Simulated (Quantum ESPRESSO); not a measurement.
# Zone-centre vibrations of PbO

PbO, tetragonal, space group P4/nmm (No. 129), with a = 4.071 Å and c = 5.544 Å. The modes were computed with PBE in Quantum ESPRESSO (a plane-wave cutoff of 1143 eV and 8 × 8 × 6 k-points), at the computed lattice constants. Each line is drawn with a width of 10 cm⁻¹, chosen for the plot; the lines are those of transverse modes, and the longitudinal ones of polar modes lie higher.

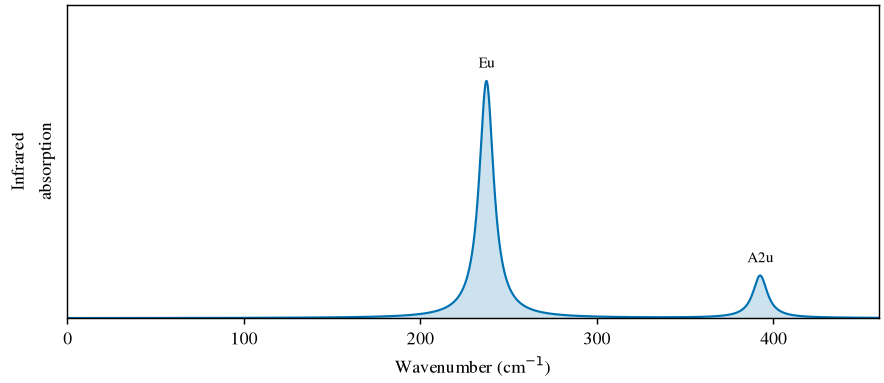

Of the 12 modes at the zone centre three are acoustic. The other 9 lie at six frequencies. In the infrared spectrum the Eu mode at 237.6 cm⁻¹ stands out.

| frequency (cm⁻¹) | modes | symmetry | infrared (strongest = 100) |
| --- | --- | --- | --- |
| 77.2 | 2 | Eg | 0 |
| 137.8 | 1 | A1g | 0 |
| 237.6 | 2 | Eu | 100 |
| 325.4 | 1 | B1g | 0 |
| 384.3 | 2 | Eg | 0 |
| 392.7 | 1 | A2u | 18 |

Measured cost of this study's runs, whether or not they are used above (PBE, PbO, 4 atoms, k-mesh 8×8×6, cutoff 84 Ry), on shared hosts:

| program | run | hardware | wall time |
| --- | --- | --- | --- |
| Quantum ESPRESSO's pw.x | SCF | 4 MPI ranks of Arm Neoverse V2 | 55 s |
| Quantum ESPRESSO's ph.x | phonons by linear response | 4 MPI ranks of Arm Neoverse V2 | 28 min |
| Quantum ESPRESSO's dynmat.x | zone-centre modes, IR and Raman | 1 thread of Arm Neoverse V2 | 0.46 s |

Each time is that of one step. Some steps read the files of earlier runs, which need not all be listed here.

[This study's Quantum ESPRESSO runs used version 7.5.]
